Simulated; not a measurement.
# Trilayer H-MoS2 in a field along the normal: induced dipole (PBEsol)

A gate puts a field across trilayer H-MoS2. How large is the induced dipole, and what happens to the gap?

All values are computed: unnamed code, PBEsol, plane waves, no spin–orbit coupling; sawtooth field with a dipole correction, atoms held at their zero-field places, cell area 8.7 Å². The field is the one in the vacuum. Energy changes count from the zero-field run.

| field (V/Å) | dipole (e·Å) | energy change (meV) | gap on the path (eV) |
| --- | --- | --- | --- |
| 0.05 | 0.037 | -0.9 | 0.73 |
| 0.1 | ? | ? | ? |
| 0.2 | 0.147 | -14.7 | 0.60 |
| 0.3 | 0.221 | -33.1 | 0.51 |
| 0.4 | 0.295 | -58.9 | 0.41 |

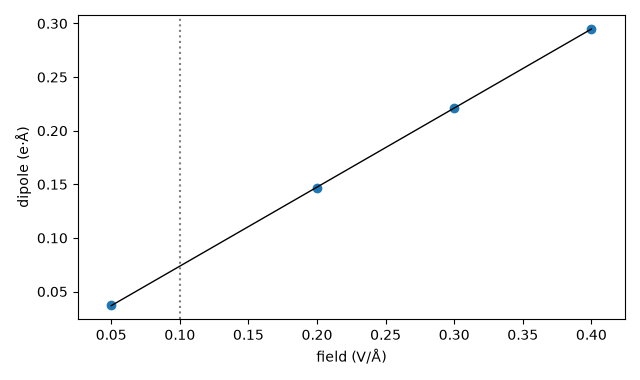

The shown rows (points), the fit (line) and the place of the withheld row (dotted).

**Fit.** A least-squares line through the shown values, as rounded, is dipole = 0.000 + 0.737 × field (V/Å); it misses them by 0.000 e·Å at most. The fit misses the rows by 0.000 e·Å on average, and their plain mean by 0.083 e·Å, so the fit does better. The slope is the electronic polarisability of the cell, α = 0.737 e·Å²/V. It also sets the energy, −αF²/2 for a sheet without a dipole of its own: -59.0 meV at 0.4 V/Å. From the weakest to the strongest field the gap on the path changes by -0.32 eV, since the field shifts the levels of one sheet against the other.

**The withheld row.** The prediction is 0.000 + 0.737 × (0.1) = 0.074 e·Å. The run gave dipole 0.074 e·Å, energy change -3.7 meV, gap on the path 0.69 eV. The miss in dipole is +0.000 e·Å, within the scatter of the fitted rows. The mean of the shown rows would have missed by -0.101 e·Å.

Ions don't move, so the lattice part of the screening is missing; semilocal functionals overestimate polarisabilities somewhat.

Measured cost of this study's runs, whether or not they are used above (MoS2, 9 atoms, k-mesh 12×12×1, cutoff 420 eV), all on 4 threads of Arm Neoverse V2, shared host:

| run | level | runs | wall time |
| --- | --- | --- | --- |
| relaxation of atoms | PBEsol+D3(BJ) | 1 | 23 s |
| SCF, states at listed k-points and DOS | PBEsol | 1 | 20 s |
| SCF and bands | PBEsol | 5 | 21 to 24 s each |
